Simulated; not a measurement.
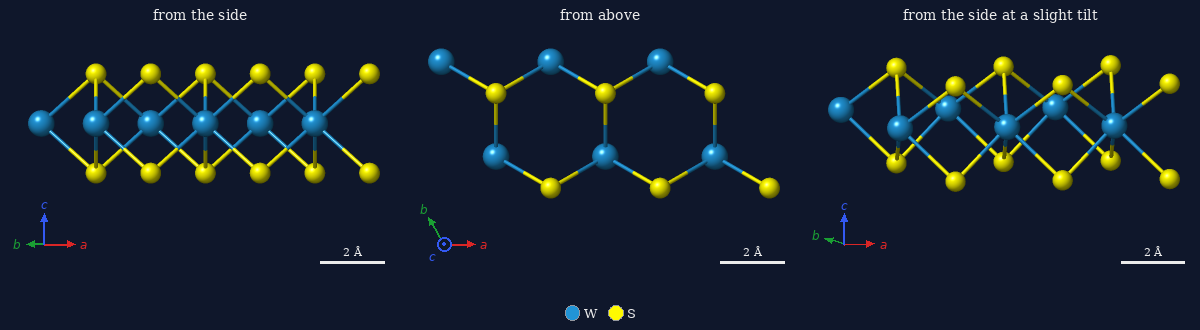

A ball-and-stick picture of a periodic sheet, seen from the side, from above and from the side at a slight tilt. The surface normal points up in side views; the vacuum is left out. 3×2 cells are drawn in the plane, with atoms at the edges repeated.

The cell holds 1 W, 2 S.

With which atoms do the two faces end?

The top face ends in S, the bottom face in S. The two faces are alike.

Estimate the thickness.

About 3.1 Å from the lowest to the highest atom.

Give the sequence of planes from the top.

Three planes: S / W / S.

Give the coordination of the atoms.

Each W is bonded to six S in a trigonal prismatic arrangement at about 2.5 Å. Around each S lie three W in a trigonal pyramidal arrangement at about 2.5 Å. Not all metal-metal contacts are counted. The bonds build WS2 layers parallel to the surface.

Its origin is a structure listed in the Materials Project. The cell was then strained or its atoms displaced on purpose. A calculation with the program used it as input.

At this level of theory the run's own cell isn't at rest (stretched, at -8 GPa and forces up to 1.7 eV/Å), so its distances can differ from those at equilibrium, the more so the softer the solid.

Run time: the LDA single point behind this (3 atoms in its input) needed 9.2 s on one thread of Intel Xeon at 2.7 GHz, with a peak memory of 0.41 GiB. Command: `dft run input.yaml --threads 1 --pin off --max-ram 2560MiB --backend cpu --events-out ev --progress --plain --runs-dir out`. The host was shared with other jobs. The program was a development build.
